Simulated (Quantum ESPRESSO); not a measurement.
# The band structure of NaF

Villiaumite (NaF) in the cubic space group Fm3̄m, a = 4.620 Å. The plot shows bands calculated in Quantum ESPRESSO with the PBE functional (a plane-wave cutoff of 1034 eV). Dots are the computed points. Zero is the top of the valence band.

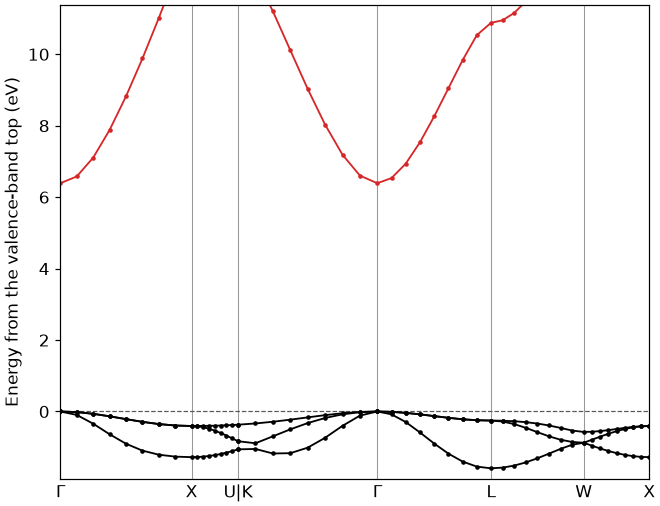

## Read from the plot

1. Where on the path is the highest filled state?
2. Where is the bottom of the conduction band?
3. Is the gap on this path direct, and how large is it?

## Answers

1. At Γ.
2. At Γ.
3. Direct, 6.39 eV.

PBE as a rule gives too small a gap, so the measured one is probably larger.

Wall times in the study that this comes from, which may hold more runs than are used here (Quantum ESPRESSO's pw.x, PBE, NaF, 2 atoms, cutoff 76 Ry), all on 4 MPI ranks of Arm Neoverse V2, shared host:

| run | k-mesh | wall time |
| --- | --- | --- |
| SCF | 8×8×8 | 3 s |
| bands at fixed density | – | 1.8 s |

Each time is that of one step. Some steps read the files of earlier runs, which need not all be listed here.

[This study's Quantum ESPRESSO runs used version 7.5.]
